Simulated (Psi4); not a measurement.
# SF4 (sulfur tetrafluoride): B3LYP/6-311+G(d,p)

Aim: the vertical ionisation energy of SF4 (sulfur tetrafluoride) at B3LYP/6-311+G**, from 2 runs. Input form: a Python script.

The calculation is run with Psi4 1.11.

**The experiment to reproduce.**

From NIST CCCBDB, for the gas: dipole moment 0.63 D.

The results are compared with them further down.

### 1 Starting point

The species is SF4 (5 atoms), meant as a singlet with charge 0. As SMILES, `FS(F)(F)F`. The coordinates come from a PBE0-D4/def2-TZVP relaxation.

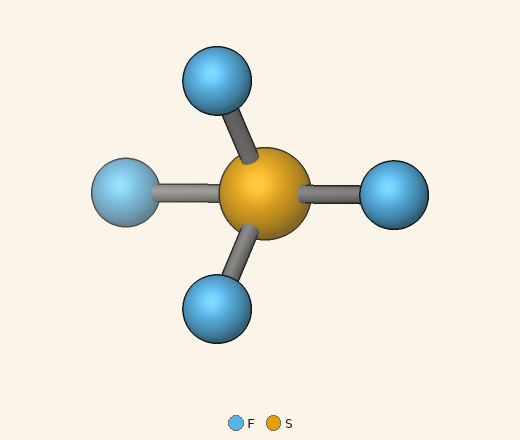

Viewed from a chosen angle; fluorine blue, sulfur amber.

### 2 The energy at B3LYP/6-311+G(d,p)

Contents of job.py:

```python
import psi4

psi4.set_memory('1600 MB')
psi4.set_num_threads(1)
psi4.core.set_output_file('run.log', False)

mol = psi4.geometry("""
F     -0.561200    -0.228000     1.172800
S      0.064000    -0.357400    -0.243000
F      1.536700    -0.462000     0.491400
F     -1.440100    -0.077300    -0.858200
F      0.400600     1.124600    -0.563100
symmetry c1
""")

options = {'basis': '6-311+G**', 'puream': True, 'e_convergence': 1e-09, 'd_convergence': 1e-08, 'scf_type': 'pk', 'dft_radial_points': 99, 'dft_spherical_points': 590}
psi4.set_options(options)

e_tot = psi4.energy('B3LYP')
print(f'B3LYP energy: {e_tot:.10f} Eh')
for k, v in sorted(psi4.core.scalar_variables().items()):
    print(f'{k:45s} {v:18.10f}')
```

Run with:

```sh
$ python job.py
```

run.log:

```text
[...]
  Running in c1 symmetry.
[...]
  Nuclear repulsion =  298.719038940446751
[...]
  Multiplicity = 1
[...]
  Nalpha       = 26
  Nbeta        = 26
[...]
    Number of basis functions: 118
[...]
   @RKS iter   1:  -797.42079384328326    2.68613e-01   6.97891e-03 DIIS/ADIIS
[...]
   @RKS iter  11:  -797.61544679241206   -2.94449e-11   4.30041e-09 DIIS
[...]
    Orbital Energies [Eh]
    ---------------------
    Doubly Occupied:
       1A    -89.166557     2A    -24.779507     3A    -24.779503
       4A    -24.704678     5A    -24.704655     6A     -8.226329
       7A     -6.189737     8A     -6.188680     9A     -6.181272
      10A     -1.383185    11A     -1.311514    12A     -1.238078
      13A     -1.220615    14A     -0.820021    15A     -0.658827
      16A     -0.637460    17A     -0.623532    18A     -0.553368
      19A     -0.533042    20A     -0.516859    21A     -0.512781
      22A     -0.463134    23A     -0.454312    24A     -0.441809
      25A     -0.434357    26A     -0.368059
[...]
  @RKS Final Energy:  -797.61544679241206
   => Energetics <=
    Nuclear Repulsion Energy =            298.7190389404467510
    One-Electron Energy =               -1699.4573124271214510
    Two-Electron Energy =                 657.7356740653673342
    DFT Exchange-Correlation Energy =     -54.6128473711047135
    Empirical Dispersion Energy =           0.0000000000000000
    VV10 Nonlocal Energy =                  0.0000000000000000
    Total Energy =                       -797.6154467924120581
[...]
 Multipole Moments:
 ------------------------------------------------------------------------------------
     Multipole            Electronic (a.u.)      Nuclear  (a.u.)        Total (a.u.)
 ------------------------------------------------------------------------------------
 L = 1.  Multiply by 2.5417464519 to convert [e a0] to [Debye]
 Dipole X            :         -0.0364162            0.0908802            0.0544641
 Dipole Y            :          0.2039316           -0.5074810           -0.3035494
 Dipole Z            :          0.1387503           -0.3450325           -0.2062822
 Magnitude           :                                                    0.3710269
[...]
```

Standard output:

```text
Memory set to   1.490 GiB by Python driver.
  Threads set to 1 by Python driver.
B3LYP energy: -797.6154467924 Eh
CURRENT ENERGY                                   -797.6154467924
CURRENT REFERENCE ENERGY                         -797.6154467924
DD SOLVATION ENERGY                                 0.0000000000
DFT FUNCTIONAL TOTAL ENERGY                      -797.6154467924
DFT TOTAL ENERGY                                 -797.6154467924
DFT VV10 ENERGY                                     0.0000000000
DFT XC ENERGY                                     -54.6128473711
GRID ELECTRONS ALPHA                               26.0000002513
GRID ELECTRONS BETA                                26.0000002513
GRID ELECTRONS TOTAL                               52.0000005026
NUCLEAR REPULSION ENERGY                          298.7190389404
ONE-ELECTRON ENERGY                             -1699.4573124271
PCM POLARIZATION ENERGY                             0.0000000000
PE ENERGY                                           0.0000000000
SCF ITERATION ENERGY                             -797.6154467924
SCF ITERATIONS                                     11.0000000000
SCF TOTAL ENERGY                                 -797.6154467924
TWO-ELECTRON ENERGY                               657.7356740654
XC GRID RADIAL POINTS                              99.0000000000
XC GRID SPHERICAL POINTS                          590.0000000000
XC GRID TOTAL POINTS                           283856.0000000000
```

It took 13 s on 1 thread of Intel Xeon 6975P-C (Granite Rapids), shared host; peak memory 0.68 GiB.

### 3 The doublet cation

Contents of calc.py:

```python
import psi4

psi4.set_memory(1600000000)
psi4.set_num_threads(1)
psi4.set_output_file('f4s.out', False)

molecule = psi4.geometry("""
1 2
F     -0.561200    -0.228000     1.172800
S      0.064000    -0.357400    -0.243000
F      1.536700    -0.462000     0.491400
F     -1.440100    -0.077300    -0.858200
F      0.400600     1.124600    -0.563100
symmetry c1
no_reorient
no_com
""")

psi4.set_options({
    'reference': 'uks',
    'puream': True,
    'e_convergence': 1e-09,
    'd_convergence': 1e-08,
    'scf_type': 'pk',
    'dft_radial_points': 99,
    'dft_spherical_points': 590,
    'maxiter': 200,
})

energy_value, wavefunction = psi4.energy('b3lyp/6-311+G**', return_wfn=True)
psi4.oeprop(wavefunction, 'MAYER_INDICES', 'WIBERG_LOWDIN_INDICES', 'DIPOLE')
print('E =', round(energy_value, 9))
```

Run with:

```sh
$ python calc.py
```

f4s.out:

```text
[...]
  Running in c1 symmetry.
[...]
  Nuclear repulsion =  298.719038940446751
[...]
  Multiplicity = 2
[...]
  Nalpha       = 26
  Nbeta        = 25
[...]
    Number of basis functions: 118
[...]
   @UKS iter   1:  -796.89484819672725    7.94558e-01   6.88544e-03 DIIS/ADIIS
[...]
   @UKS iter  15:  -797.13940297622503   -1.02318e-12   4.44835e-09 DIIS
[...]
   @S^2 Observed:                7.587556548E-01
[...]
    Orbital Energies [Eh]
    ---------------------
    Alpha Occupied:
       1A    -89.504283     2A    -25.052046     3A    -25.052038
       4A    -25.049713     5A    -25.049701     6A     -8.559385
       7A     -6.522401     8A     -6.520921     9A     -6.520476
      10A     -1.665594    11A     -1.577503    12A     -1.564969
      13A     -1.533897    14A     -1.118902    15A     -0.944684
      16A     -0.927657    17A     -0.915626    18A     -0.828157
      19A     -0.820357    20A     -0.812772    21A     -0.773051
      22A     -0.767444    23A     -0.755977    24A     -0.734397
      25A     -0.727548    26A     -0.711197
    Alpha Virtual:
[...]
  @UKS Final Energy:  -797.13940297622503
   => Energetics <=
    Nuclear Repulsion Energy =            298.7190389404467510
    One-Electron Energy =               -1683.9196976859097958
    Two-Electron Energy =                 642.3031367331478805
    DFT Exchange-Correlation Energy =     -54.2418809639099706
    Empirical Dispersion Energy =           0.0000000000000000
    VV10 Nonlocal Energy =                  0.0000000000000000
    Total Energy =                       -797.1394029762250284
[...]
 Multipole Moments:
 ------------------------------------------------------------------------------------
     Multipole            Electronic (a.u.)      Nuclear  (a.u.)        Total (a.u.)
 ------------------------------------------------------------------------------------
 L = 1.  Multiply by 2.5417464519 to convert [e a0] to [Debye]
 Dipole X            :         -0.7038807            0.8465973            0.1427166
 Dipole Y            :          3.9324977           -4.7294176           -0.7969199
 Dipole Z            :          2.6743228           -3.2161249           -0.5418021
 Magnitude           :                                                    0.9741657
[...]
```

The script printed:

```text
Memory set to   1.490 GiB by Python driver.
  Threads set to 1 by Python driver.
E = -797.139402976
```

Wall time 21 s (1 thread of Intel Xeon 6975P-C (Granite Rapids), shared host); peak memory 0.68 GiB.

### 4 What came out

At B3LYP/6-311+G**:

| quantity | value |
| --- | --- |
| singlet SF4: total energy | -797.61545 Eh |
| singlet SF4: dipole moment | 0.94 D |
| singlet SF4: HOMO energy | -10.02 eV |
| singlet SF4: LUMO energy | -2.72 eV |
| singlet SF4: HOMO–LUMO gap | 7.30 eV |
| doublet cation: total energy | -797.13940 Eh |
| doublet cation: HOMO energy (highest over α and β) | -19.35 eV |
| doublet cation: LUMO energy (lowest over α and β) | -15.90 eV |
| doublet cation: ⟨S²⟩ | 0.759 |
| vertical ionisation energy (to the doublet cation) | 12.954 eV |

The vertical ionisation energy comes to 12.95 eV (1250 kJ/mol). The negative HOMO energy of the first species, 10.02 eV, lies 2.94 eV below that difference. At B3LYP/6-311+G**: Experiment gives 0.63 D for the dipole moment (NIST CCCBDB), so the computed value is 0.31 D (50 %) too high.
